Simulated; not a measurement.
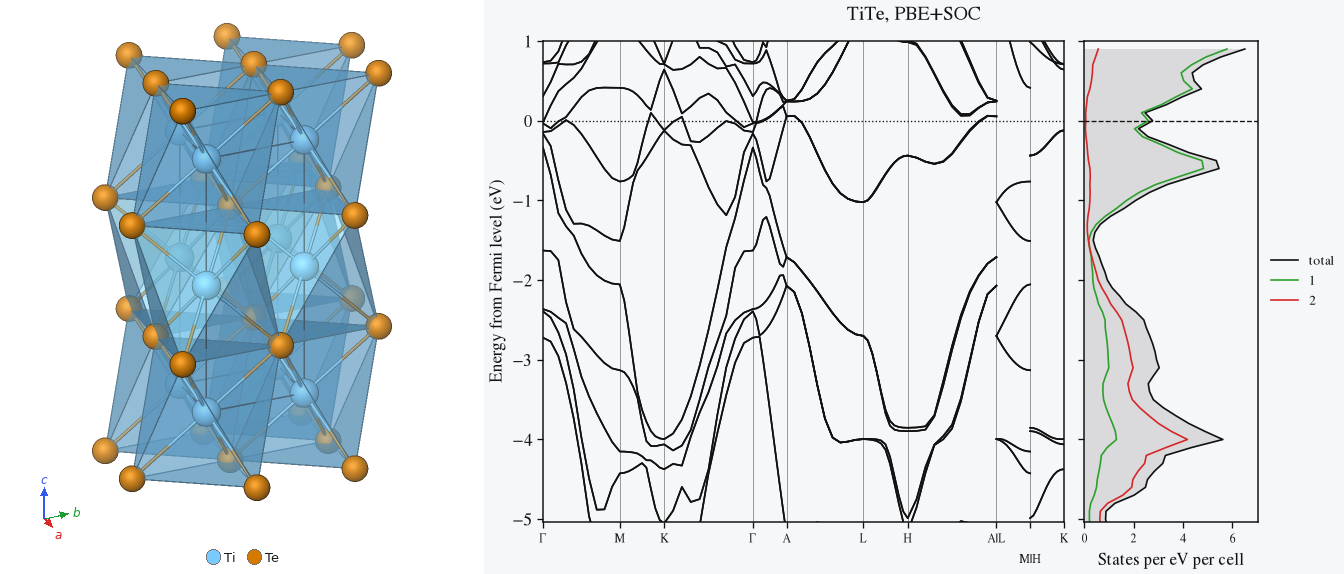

Band structure and density of states, beside the structure. Energies are counted from the Fermi level. The partial curves are projected on Löwdin-orthogonalised atomic shells.

The material is TiTe, space group P6_3/mmc, 4 atoms in the cell.

Method: DFT PBE, spin-orbit coupling, plane waves, PAW, 12×12×6 k mesh, Gaussian smearing of 0.1 eV.

Question: The numbered curves are projections. Which is which? The candidates: Te, Ti.

Answer: 1 is Ti; 2 is Te.

Question: Does this material conduct, going by its bands?

Answer: A metal: bands cross the Fermi level along this path.

The PBE single point with spin-orbit coupling behind this (4 atoms in its input) took 3.3 min of wall time on one thread of Intel Xeon at 2.7 GHz, with a peak memory of 1.1 GiB. The host was shared, and the program was a development build.
